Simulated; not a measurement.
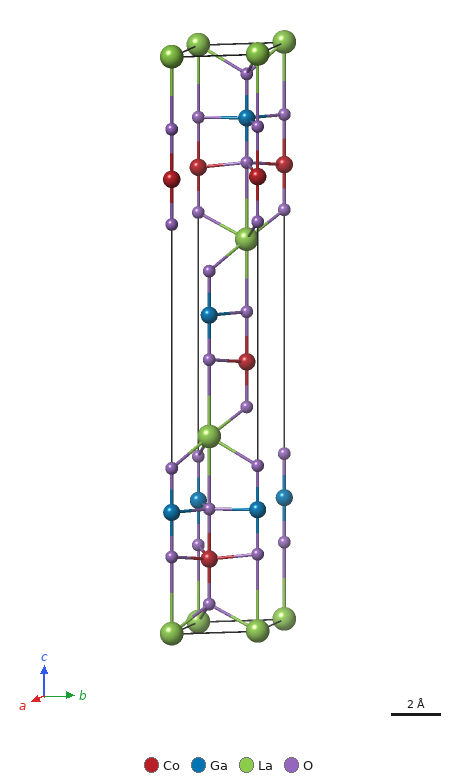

The input geometry (ball-and-stick view of the cell 3 times as large as that of the calculation, set on its symmetry axes, seen slightly off an axis). An atom can appear more than once, as a periodic image.

## Single-point calculation of LaGaCoO$_{4}$

The run: single-point calculation of LaGaCoO$_{4}$ (7 atoms in the cell). Method and program: DFT, PBEsol, plane waves, PAW, spin-polarised.

The structure derives from a Materials Project entry.

### What the program printed
```
basis.fft_grid_basis auto: the FFT boxes are laid along the combinations [[1, 0, -1], [0, 1, -1], [0, 0, 1]] of the cell's own vectors, 3.656, 3.656 and 8.344 Å long. The dense box has 25×25×60 points. Along the cell's own vectors, as sized, it would have 60×60×60, 5.76 times as many. Of the 6 symmetry operations that the crystal satisfies within crystal.symmetry.tolerance (time reversal apart; of a slab, those that keep its plane) the dense box along the cell's own vectors carries 6, and the one as laid loses 4 of those. basis.fft_grid_basis: typed keeps the cell's own vectors: state it where this run's energies or levels are differenced outside the engine with another run's, or held beside a run that keeps those vectors.
Engine: dft, aarch64-unknown-linux-gnu
Pseudopotentials: kind: paw
Pseudopotential: Co, paw, valence charge 17, recommended cutoff 420 eV (normal), Co.paw
Pseudopotential: Ga, paw, valence charge 13, recommended cutoff 420 eV (normal), Ga.paw
Pseudopotential: La, paw, valence charge 11, recommended cutoff 420 eV (normal), La.paw
Pseudopotential: O, paw, valence charge 6, recommended cutoff 420 eV (normal), O.paw
Functional definition: PBEsol
  exchange = pbesol_x
  correlation = pbesol_c
Crystal: 7 atoms, lattice volume = 93.442 Å³
Basis set: ecut = 420 eV, 1803 PW (Γ), FFT grids on a1−a3, a2−a3, a3, exchange–correlation on 50×50×120 points (8 copies of the dense FFT grid, shifted against one another)
Bands: 47, of which v1, the nominal top of the filled ones, is band 33 counted from 1 (32 counted from 0)
Symmetry: 6 space group operations
Space group: R3m (ITA 160), of the structure as read, at distance tolerance 4.5e-5 Å
Magnetic group: BNS 160.65 (UNI 1295), of the structure as read, at distance tolerance 4.5e-5 Å
k-points: 189 of 1728 (time reversal used)
Non-local potential: Co, projectors of the file, l = 0: 3, l = 1: 2, l = 2: 3, l = 3: 1
Non-local potential: Ga, projectors of the file, l = 0: 2, l = 1: 2, l = 2: 3, l = 3: 1
Non-local potential: La, projectors of the file, l = 0: 3, l = 1: 2, l = 2: 2, l = 3: 3
Non-local potential: O, projectors of the file, l = 0: 2, l = 1: 2, l = 2: 1
PAW form: soft (Blöchl's): semilocal exchange-correlation on the pseudo side does not see the compensation charge
PAW frozen core: Co, regenerated for the run's functional, and the local potential with it (the file was generated under x = pbe(κ = 0.804, μ = 0.2195149727645171), c = pbe(β = 0.06672455060314922))
PAW frozen core: Ga, regenerated for the run's functional, and the local potential with it (the file was generated under x = pbe(κ = 0.804, μ = 0.2195149727645171), c = pbe(β = 0.06672455060314922))
PAW frozen core: La, regenerated for the run's functional, and the local potential with it (the file was generated under x = pbe(κ = 0.804, μ = 0.2195149727645171), c = pbe(β = 0.06672455060314922))
PAW frozen core: O, regenerated for the run's functional, and the local potential with it (the file was generated under x = pbe(κ = 0.804, μ = 0.2195149727645171), c = pbe(β = 0.06672455060314922))
PAW one-centre angular grid: Co, 590 points (default); XC on 64 Gauss nodes
PAW one-centre angular grid: Ga, 590 points (default); XC on 64 Gauss nodes
PAW one-centre angular grid: La, 590 points (default); XC on 64 Gauss nodes
PAW one-centre angular grid: O, 110 points (default); XC on 64 Gauss nodes
Initial density: superposition of atomic densities (chi_scale 0.1, normalization cell, long waves kept (reshape's long-wave potential 0.33 eV rms))
Starting moments: Σ|m| = 12.79 μB on 7 of 7 sites
Initial wavefunctions: pseudopotential atomic-orbital guess
Functional: x = pbesol(κ = 0.804, μ = 0.12345679012345678), c = pbesol(β = 0.046)
SCF iter   1: F=—  HF=-17246.777042 eV  |F-HF|=—  |Δ(HF+E_count)|=         —  Δρ=2.98e-1 (↑1.86e-1 ↓2.98e-1)  dr2=1.17e2  dr2_m=3.13e1  M=3.196 μB ∫|m|=3.755 μB  β_m=0.30  ethr=3.10e-3  ⟨swp⟩=6.0  Hψ=61742  notcnv=0  defer=3
preconditioner: auto → Kerker (q_TF=auto, 2.568 Å⁻¹)  [metal: Δε(μ)=0.001 eV  Ē_g=11.288 eV  σ=0.050 eV  W_gap=0.01  n_scr=30 (ndim 8)  ℏωp=28.5 eV  f_vac=0.000  D(μ)=7.24/eV (n_scr^D=74)]
spin=Collinear: Kerker preconditioning applied to the charge; magnetization (m = ρ↑ − ρ↓) channel mixes plain (no charge-response kernel on spin).
SCF iter   2: F=—  HF=-17249.371291 eV  |F-HF|=—  |Δ(HF+E_count)|=    2.59e0  Δρ=3.25e-1 (↑3.25e-1 ↓3.21e-1)  dr2=4.79e2  dr2_m=1.63e1  M=3.681 μB ∫|m|=4.003 μB  β_m=0.30  ethr=3.10e-3  ⟨swp⟩=4.0  Hψ=43845  notcnv=0  defer=1416
SCF iter   3: F=—  HF=-17243.953846 eV  |F-HF|=—  |Δ(HF+E_count)|=    5.42e0  Δρ=1.17e-1 (↑9.17e-2 ↓1.17e-1)  dr2=6.61e0  dr2_m=8.33e0  M=2.611 μB ∫|m|=3.225 μB  β_m=0.30  ethr=3.10e-3  ⟨swp⟩=3.3  Hψ=42699  notcnv=0  defer=1407
SCF iter   4: F=—  HF=-17244.320209 eV  |F-HF|=—  |Δ(HF+E_count)|=   3.66e-1  Δρ=8.56e-2 (↑7.27e-2 ↓8.56e-2)  dr2=3.56e0  dr2_m=4.97e0  M=2.973 μB ∫|m|=3.427 μB  β_m=0.30  ethr=3.10e-3  ⟨swp⟩=2.1  Hψ=25853  notcnv=0  defer=1638
SCF iter   5: F=—  HF=-17244.255247 eV  |F-HF|=—  |Δ(HF+E_count)|=   6.50e-2  Δρ=5.91e-2 (↑5.91e-2 ↓5.71e-2)  dr2=1.82e0  dr2_m=2.76e0  M=3.000 μB ∫|m|=3.350 μB  β_m=0.30  ethr=3.10e-3  ⟨swp⟩=3.5  Hψ=35058  notcnv=0  defer=1469
SCF iter   6: F=—  HF=-17244.359313 eV  |F-HF|=—  |Δ(HF+E_count)|=   1.04e-1  Δρ=4.49e-2 (↑4.49e-2 ↓4.31e-2)  dr2=1.12e0  dr2_m=1.56e0  M=3.000 μB ∫|m|=3.291 μB  β_m=0.30  ethr=2.79e-3  ⟨swp⟩=2.6  Hψ=23816  notcnv=0  defer=1454
SCF iter   7: F=—  HF=-17244.444120 eV  |F-HF|=—  |Δ(HF+E_count)|=   8.48e-2  Δρ=3.51e-2 (↑3.19e-2 ↓3.51e-2)  dr2=6.22e-1  dr2_m=8.88e-1  M=3.000 μB ∫|m|=3.243 μB  β_m=0.30  ethr=1.72e-3  ⟨swp⟩=2.4  Hψ=23177  notcnv=0  defer=1532
Mixer restart at iter 7: flushing history
spin-set hold released at iteration 7 (site moments contracting): the magnetisation degrees of freedom join the quasi-Newton model from the next iteration; the mixer history was flushed
SCF iter   8: F=—  HF=-17244.516023 eV  |F-HF|=—  |Δ(HF+E_count)|=   7.19e-2  Δρ=2.44e-2 (↑2.44e-2 ↓2.41e-2)  dr2=3.36e-1  dr2_m=4.71e-1  M=3.000 μB ∫|m|=3.189 μB  β_m=0.65  ethr=9.57e-4  ⟨swp⟩=2.3  Hψ=22418  notcnv=0  defer=1539
SCF iter   9: F=—  HF=-17244.713078 eV  |F-HF|=—  |Δ(HF+E_count)|=   1.97e-1  Δρ=1.55e-2 (↑8.58e-3 ↓1.55e-2)  dr2=4.22e-1  dr2_m=2.72e-2  M=3.000 μB ∫|m|=3.091 μB  β_m=0.56  ethr=5.16e-4  ⟨swp⟩=3.2  Hψ=37784  notcnv=0  defer=1454
SCF iter  10: F=—  HF=-17244.664761 eV  |F-HF|=—  |Δ(HF+E_count)|=   4.83e-2  Δρ=5.02e-3 (↑2.43e-3 ↓5.02e-3)  dr2=7.93e-2  dr2_m=5.03e-3  M=3.000 μB ∫|m|=3.051 μB  β_m=0.78  ethr=5.16e-4  ⟨swp⟩=2.7  Hψ=29028  notcnv=0  defer=1424
SCF iter  11: F=—  HF=-17244.663875 eV  |F-HF|=—  |Δ(HF+E_count)|=   8.86e-4  Δρ=1.93e-3 (↑1.29e-3 ↓1.93e-3)  dr2=3.49e-2  dr2_m=3.83e-4  M=3.000 μB ∫|m|=3.037 μB  β_m=0.88  ethr=1.22e-4  ⟨swp⟩=2.7  Hψ=24711  notcnv=0  defer=1420
SCF iter  12: F=—  HF=-17244.659721 eV  |F-HF|=—  |Δ(HF+E_count)|=   4.15e-3  Δρ=1.58e-3 (↑1.38e-3 ↓1.58e-3)  dr2=1.45e-2  dr2_m=1.05e-4  M=3.000 μB ∫|m|=3.033 μB  β_m=0.80  ethr=5.37e-5  ⟨swp⟩=2.4  Hψ=26395  notcnv=0  defer=1420
SCF iter  13: F=—  HF=-17244.656926 eV  |F-HF|=—  |Δ(HF+E_count)|=   2.80e-3  Δρ=8.54e-4 (↑5.00e-4 ↓8.54e-4)  dr2=3.53e-3  dr2_m=1.05e-4  M=3.000 μB ∫|m|=3.033 μB  β_m=0.90  ethr=2.24e-5  ⟨swp⟩=2.4  Hψ=23853  notcnv=0  defer=1420
SCF iter  14: F=—  HF=-17244.656408 eV  |F-HF|=—  |Δ(HF+E_count)|=   5.18e-4  Δρ=4.03e-4 (↑3.85e-4 ↓4.03e-4)  dr2=5.14e-4  dr2_m=3.29e-6  M=3.000 μB ∫|m|=3.033 μB  β_m=0.80  ethr=5.43e-6  ⟨swp⟩=2.1  Hψ=21745  notcnv=0  defer=1420
SCF iter  15: F=—  HF=-17244.656289 eV  |F-HF|=—  |Δ(HF+E_count)|=   1.20e-4  Δρ=1.71e-4 (↑1.37e-4 ↓1.71e-4)  dr2=9.11e-5  dr2_m=2.06e-6  M=3.000 μB ∫|m|=3.033 μB  β_m=0.82  ethr=7.90e-7  ⟨swp⟩=2.0  Hψ=26682  notcnv=0  defer=1420
SCF iter  16: F=—  HF=-17244.656256 eV  |F-HF|=—  |Δ(HF+E_count)|=   3.32e-5  Δρ=9.70e-5 (↑7.23e-5 ↓9.70e-5)  dr2=2.81e-5  dr2_m=4.51e-7  M=3.000 μB ∫|m|=3.034 μB  β_m=0.91  ethr=1.40e-7  ⟨swp⟩=2.4  Hψ=25232  notcnv=0  defer=1420
SCF iter  17: F=—  HF=-17244.656259 eV  |F-HF|=—  |Δ(HF+E_count)|=   3.03e-6  Δρ=5.49e-5 (↑4.10e-5 ↓5.49e-5)  dr2=7.64e-6  dr2_m=1.65e-7  M=3.000 μB ∫|m|=3.034 μB  β_m=0.90  ethr=4.33e-8  ⟨swp⟩=2.0  Hψ=22280  notcnv=0  defer=1420
SCF iter  18: F=—  HF=-17244.656259 eV  |F-HF|=—  |Δ(HF+E_count)|=   2.56e-7  Δρ=3.34e-5 (↑2.21e-5 ↓3.34e-5)  dr2=2.33e-6  dr2_m=6.27e-8  M=3.000 μB ∫|m|=3.034 μB  β_m=0.95  ethr=1.18e-8  ⟨swp⟩=2.0  Hψ=24348  notcnv=0  defer=1420
SCF iter  19: F=—  HF=-17244.656259 eV  |F-HF|=—  |Δ(HF+E_count)|=   2.48e-7  Δρ=2.48e-5 (↑2.19e-5 ↓2.48e-5)  dr2=1.59e-6  dr2_m=1.00e-8  M=3.000 μB ∫|m|=3.034 μB  β_m=0.78  ethr=3.59e-9  ⟨swp⟩=2.0  Hψ=28623  notcnv=0  defer=1420
SCF iter  20: F=—  HF=-17244.656259 eV  |F-HF|=—  |Δ(HF+E_count)|=   1.40e-7  Δρ=9.02e-6 (↑7.77e-6 ↓9.02e-6)  dr2=3.02e-7  dr2_m=2.45e-9  M=3.000 μB ∫|m|=3.034 μB  β_m=0.87  ethr=2.44e-9  ⟨swp⟩=2.0  Hψ=18479  notcnv=0  defer=1420
SCF iter  21: F=-17244.656259 eV  HF=-17244.656259 eV  |F-HF|=4.67e-8  |Δ(HF+E_count)|=   1.09e-9  Δρ=3.84e-6 (↑2.95e-6 ↓3.84e-6)  dr2=6.08e-8  dr2_m=3.30e-10  M=3.000 μB ∫|m|=3.034 μB  ethr=1.54e-10  ⟨swp⟩=10.5  Hψ=85815  notcnv=0
SCF 1 converged in 21 iterations: F = -17244.656259 eV  dr2 = 6.08e-8
  greatest PAW one-centre occupation: 1.004 electrons in one spin orbital (limit 2), on the Co atom at site 0 (counted from 0), in its partial waves of l = 1
```

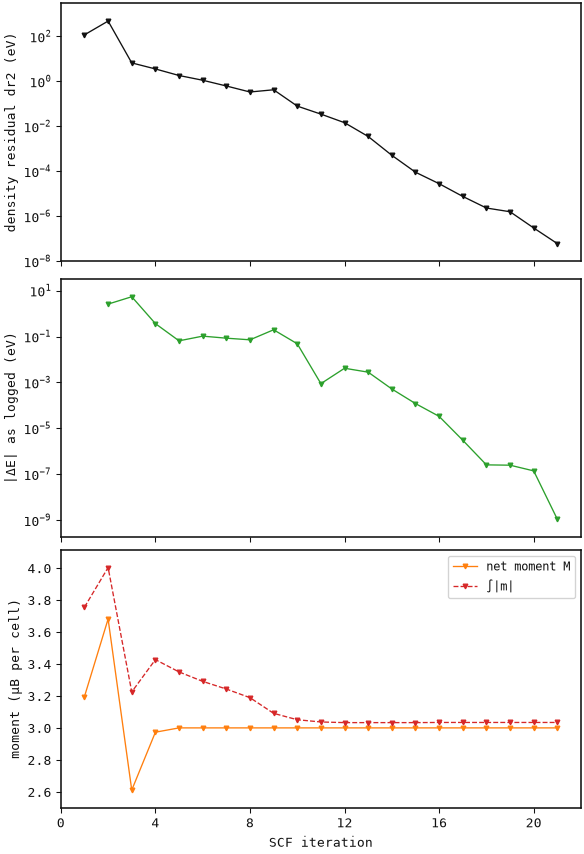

Convergence of the self-consistent field: density residual dr2, size of the energy change and magnetic moment against the SCF iteration. The residual comes down, with one marked jump up, by a factor of about 4, at step 2. The net moment goes from 3.2 to 3.0 μB per cell.

```
SCF converged after 21 iterations
Magnetization: 3.0000 μB (34.0000 up, 31.0000 down)
Absolute magnetization: 3.0326 μB (∫|ρ↑−ρ↓|, with the PAW one-centre terms)
Spin contamination: 0.0106 ħ² per cell (⟨S²⟩ above its minimum at these occupations)
Per-site moments (μB) at R_I (Å): [(2.327226127136868, 0.7809419234026145), (-0.001584627048680091, 0.7629314084976695), (0.010922358748853351, 0.9687950193180667), (0.07422754699736647, 0.7809419234026145), (0.0020880675896633692, 0.7629314084976695), (0.04898630482559275, 0.8672218693842293), (0.20693428702280553, 0.770541278261488)]
Free energy (F): -17244.656259 eV
Harris-Foulkes:  -17244.656259 eV  (|F-HF|=4.67e-8)
Internal energy: -17244.656253 eV  (E = F + TS)
E sigma→0 (E₀):  -17244.656256 eV
Entropy (-TS):   -0.000006 eV (-0.001 meV/atom)
Fermi energy:    10.576444 eV
--- Per-component energies (eV) ---
  E_band       = -426.271575
  E_kinetic    = 1452.158674
  E_local      = -8053.183143  (includes V_loc(G=0)·N_el)
  E_nonlocal   = 1191.249333
  E_hartree    = 3442.778548
  E_xc         = -651.446969
  E_vxc        = -778.052717  (∫ρ·V_xc dr)
  E_paw        = -9382.025141  (= ΣΔE_a)
  E_vpaw       = -1124.001336  (= ΣTr[D̂ρ^β])
  E_aug_tail   = 0.009392  (compensation charges beyond the density's cutoff)
  E_ewald      = -5245.559005
  E_core_change = 1.362058  (= ΣΔE_core)
  E_smearing   = -0.000006  (= −TS)
  E_closure    = 0.000000  (closes the sum)
  Σ components = -17244.656259   (vs F -17244.656259, Δ=0.00e0)
--- Forces (eV/Å), atoms counted from 1 ---
  atom   1  Co     0.00000000    -0.00000000     0.00562383
  atom   2  Ga    -0.00000000    -0.00000000    -0.00135314
  atom   3  La     0.00000000     0.00000000    -0.00349770
  atom   4  O      0.00000000     0.00000000    -0.00302704
  atom   5  O      0.00000000    -0.00000000     0.00369002
  atom   6  O      0.00000000    -0.00000000    -0.00236310
  atom   7  O     -0.00000000    -0.00000000     0.00105219
  max |Σ_I F_I| component: 1.25e-4 eV/Å
--- Stress (GPa, compression-positive) ---
        0.010088       0.000000       0.000000
        0.000000       0.010088       0.000000
        0.000000       0.000000      -0.061403
  P = ⅓ Tr σ = -0.0137 GPa (-0.137 kbar)
--- Band table (eV; the first three rows and the last of 378) ---
  k-point 0 ↑: bands = ["-85.8587", "-49.2820", "-49.2820", "-49.2588", "-21.1078", "-9.2535", "-8.8756", "-7.9979", "-7.8150", "-4.5577", "-4.5577", "-4.3765", "-4.3765", "-4.2520", "-4.2520", "-3.9761", "-3.2164", "4.1071", "4.5826", "4.8070", "5.0099", "5.0099", "5.3457", "5.3457", "6.4413", "6.4413", "7.3462", "7.3462", "7.4264", "8.6190", "8.6190", "8.8310", "9.7076", "9.7076", "11.2363", "13.6318", "14.1830", "14.1936", "14.1936", "14.5172", "14.6747", "14.6747", "14.8313", "14.8313", "14.9816", "15.7425", "16.4142"]
  k-point 1 ↑: bands = ["-85.8587", "-49.2822", "-49.2821", "-49.2588", "-21.0884", "-9.2301", "-8.8458", "-8.0071", "-7.9306", "-4.5517", "-4.5506", "-4.3894", "-4.3761", "-4.2840", "-4.2749", "-3.8892", "-3.2930", "4.1269", "4.4136", "4.7478", "5.0153", "5.0398", "5.4053", "5.5284", "6.4162", "6.5305", "7.2209", "7.3411", "7.3950", "8.5853", "8.6251", "8.8661", "9.6469", "9.7130", "11.4395", "13.5541", "14.1718", "14.1727", "14.2436", "14.3841", "14.5256", "14.6696", "14.8540", "14.9912", "15.0697", "15.7562", "16.4880"]
  k-point 2 ↑: bands = ["-85.8587", "-49.2826", "-49.2822", "-49.2588", "-21.0346", "-9.1715", "-8.7775", "-8.2259", "-8.0030", "-4.5361", "-4.5358", "-4.4473", "-4.3891", "-4.3284", "-4.3118", "-3.7775", "-3.4223", "3.8428", "4.4387", "4.6887", "5.0210", "5.0370", "5.5533", "5.8783", "6.3656", "6.6908", "7.0181", "7.2879", "7.3449", "8.5014", "8.6410", "8.8911", "9.4783", "9.7696", "11.9455", "13.3743", "14.0869", "14.1285", "14.2811", "14.3575", "14.4073", "14.6599", "14.7822", "14.9703", "15.4924", "15.7641", "16.5391"]
  k-point 188 ↓: bands = ["-82.8658", "-46.3623", "-46.3623", "-46.3073", "-21.0944", "-9.3180", "-8.3736", "-7.9228", "-7.7667", "-4.5589", "-4.5589", "-4.3722", "-4.3722", "-4.2417", "-4.2417", "-4.0089", "-3.1262", "4.0062", "4.8913", "5.3710", "5.3710", "5.6400", "5.9207", "5.9207", "6.9225", "6.9225", "7.2609", "7.3332", "7.3332", "10.3771", "10.3771", "10.7001", "12.1190", "12.1190", "12.2587", "13.6798", "14.2055", "14.2055", "14.3143", "14.5220", "14.6798", "14.6798", "14.8256", "14.8625", "14.8625", "15.4313", "17.2769"]
```

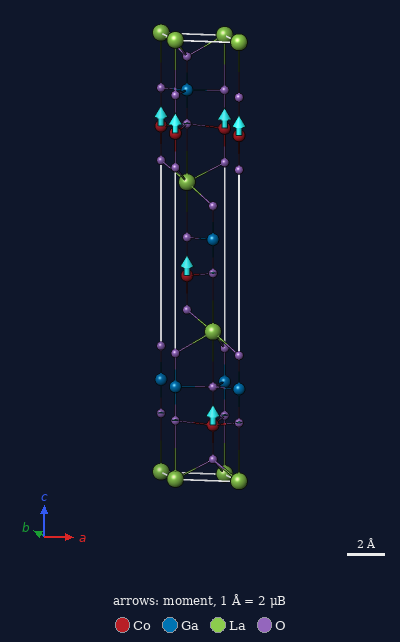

Magnetic moments of the sites as teal arrows (ball-and-stick view of the cell 3 times as large as that of the calculation, set on its symmetry axes, seen slightly off an axis); small moments hardly show. The run is collinear, so the axis drawn is arbitrary. Site moments: Co1 (2.33 μB); O7 (0.21 μB); O4 (0.07 μB). They are counted near the atoms and needn't add up to the moment of the cell. Atoms are counted from 1 in the order of the input.

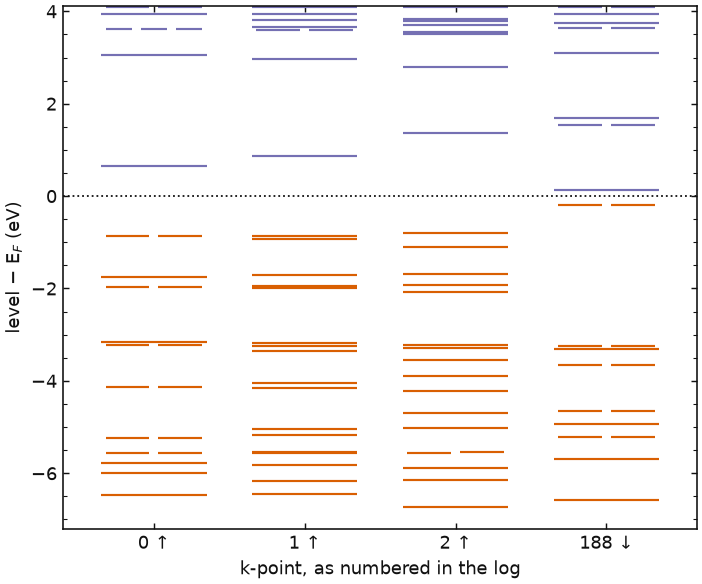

Kohn–Sham levels near the Fermi level (dotted) at the few k-points that the log prints; levels within 0.02 eV of each other stand side by side. Among these points the highest filled and lowest empty levels are 0.32 eV apart; the gap on the full mesh, 0.18 eV, has an edge at a point that isn't printed.

The run was set up as follows.

### Input file
```yaml
crystal:
  lattice:
    - [1.8279829153, 1.0553864282, 8.0725219501]
    - [-1.8279829153, 1.0553864282, 8.0725219501]
    - [0.0, -2.1107728564, 8.0725219501]
  atoms:
    - { symbol: Co, position: [0.7882707866, 0.7882707866, 0.7882707866], spin: 2.56 }
    - { symbol: Ga, position: [0.2109351728, 0.2109351728, 0.2109351728], spin: 3.0 }
    - { symbol: La, position: [1.0009060391, 1.0009060391, 1.0009060391], spin: 1.0 }
    - { symbol: O, position: [0.7100964336, 0.7100964336, 0.7100964336], spin: 1.0 }
    - { symbol: O, position: [0.2873066256, 0.2873066256, 0.2873066256], spin: 3.0 }
    - { symbol: O, position: [0.8750819905, 0.8750819905, 0.8750819905], spin: 2.0 }
    - { symbol: O, position: [0.1338019519, 0.1338019519, 0.1338019519], spin: 0.23 }
basis:
  ecutwfc: 420
kpoints:
  mp_grid: { grid: [12, 12, 12] }
hamiltonian:
  xc: pbesol
scf:
  occupations: { method: gaussian, width: 0.05 }
  lower_state_search: "off"
output:
  forces: true
  eigenvalues: true
  stress: true
magnetization:
  spin_polarized: true
```

Launched with:
```bash
dft run input.yaml --threads 8 --pin off --max-ram 14336MiB --backend cpu --events-out ev --progress --plain --runs-dir out
```

### Key numbers

| quantity | value |
| --- | --- |
| outcome | converged |
| space group (tolerance 0.01 Å) | R3m (160) |
| electrons treated | 65 |
| free energy | −17244.6563 eV |
| Fermi energy | 10.576 eV |
| gap on the k-point mesh | 0.18 eV |
| net moment of the cell | 3.00 μB |
| integrated absolute moment | 3.03 μB |
| pressure | −0.01 GPa |
| largest force (length of the vector) | 0.006 eV/Å |
| hardware | 8 threads of Arm Neoverse V2, 24 GiB of memory available, shared host |
| wall time | 37 s (CPU time 4.8 min) |
| peak memory | 1.4 GiB |

### Remarks

Semilocal DFT without U tends to delocalise the d electrons of such compounds and to underestimate the gap.
